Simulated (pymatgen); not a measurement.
# Which cubic lattice, and how large?

The plot shows the powder lines of a cubic crystal, for Mo Kα radiation (0.7107 Å). The first six lines stand at 2θ = 11.71°, 13.52°, 19.17°, 22.52°, 23.54° and 27.24°. What is the lattice, and how long is the edge of its cell?

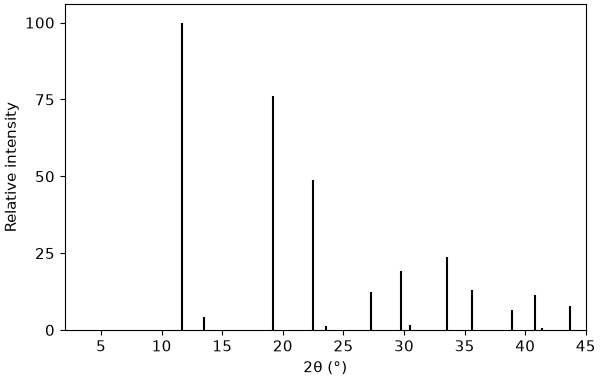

**Answer.**

For a cubic cell sin² θ = λ²(h² + k² + l²)/(4a²), so the values of sin² θ stand to each other as sums of three squares. Divided by the first they become whole only when multiplied by 3:

| 2θ (°) | sin² θ | ratio to the first | × 3 | hkl | a (Å) |
| --- | --- | --- | --- | --- | --- |
| 11.71 | 0.01041 | 1.000 | 3 | 111 | 6.034 |
| 13.52 | 0.01386 | 1.331 | 4 | 200 | 6.038 |
| 19.17 | 0.02773 | 2.664 | 8 | 220 | 6.036 |
| 22.52 | 0.03813 | 3.664 | 11 | 311 | 6.036 |
| 23.54 | 0.04161 | 3.998 | 12 | 222 | 6.035 |
| 27.24 | 0.05545 | 5.329 | 16 | 400 | 6.036 |

The sums 3, 4, 8, 11, 12, 16 belong to indices that are all even or all odd ((111), (200), (220), (311), (222), (400)), which marks a face-centred lattice. Each line then gives a = λ√(h² + k² + l²)/(2 sin θ); the mean is 6.036 Å. The lines were computed for InAs (space group F4̄3m) with a = 6.036 Å. Lines under 0.5 % of the strongest are left out.

Measured cost: 1.9 s on 1 thread of Arm Neoverse N1, shared host (pymatgen, X-ray powder pattern, InAs).
